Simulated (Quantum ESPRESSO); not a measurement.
# 1H-WS₂ monolayer: density of states by element and shell

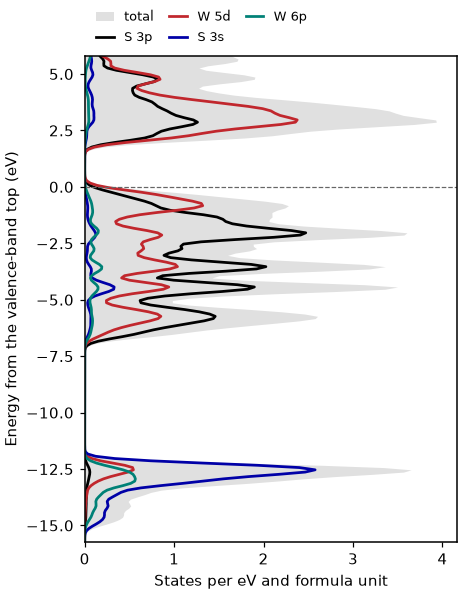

1H-WS₂ monolayer; a = 3.124 Å in the plane. Calculated in Quantum ESPRESSO with the PBEsol functional (a plane-wave cutoff of 544 eV and 12 × 12 × 1 k-points). The curves are smoothed (Gaussian, σ = 0.17 eV). Zero is the top of the valence band.

At the top of the valence band, within 1 eV of its edge, the states are mostly W 5d (61 %) with S 3p (32 %). Above the gap of 2.0 eV, the first 1.5 eV of empty states are a mix of W 5d (59 %) and S 3p (32 %). The filled states in the plot form two groups, 5.1 eV from each other: 14 electrons per formula unit between −6.9 and 0.0 eV (S 3p leads) and 4 electrons per formula unit between −15.1 and −12.0 eV (S 3s leads). The tallest filled peak in the plot stands near −12.5 eV and is mainly S 3s (71 %) with W 5d (15 %) and W 6p (12 %).

PBEsol as a rule gives too small a gap. The run has no spin–orbit coupling, which matters for W.

Measured cost of this study's runs, whether or not they are used above (PBEsol, WS2, 3 atoms, k-mesh 12×12×1, cutoff 544.2 eV), all on 8 MPI ranks of AMD EPYC 7B13 (Zen 3), shared host:

| program | run | wall time |
| --- | --- | --- |
| Quantum ESPRESSO's pw.x | SCF | 12 s |
| Quantum ESPRESSO's projwfc.x | projections | 1.5 s |

Each time is that of one step. Some steps read the files of earlier runs, which need not all be listed here.

[This study's Quantum ESPRESSO runs used version 7.5.]
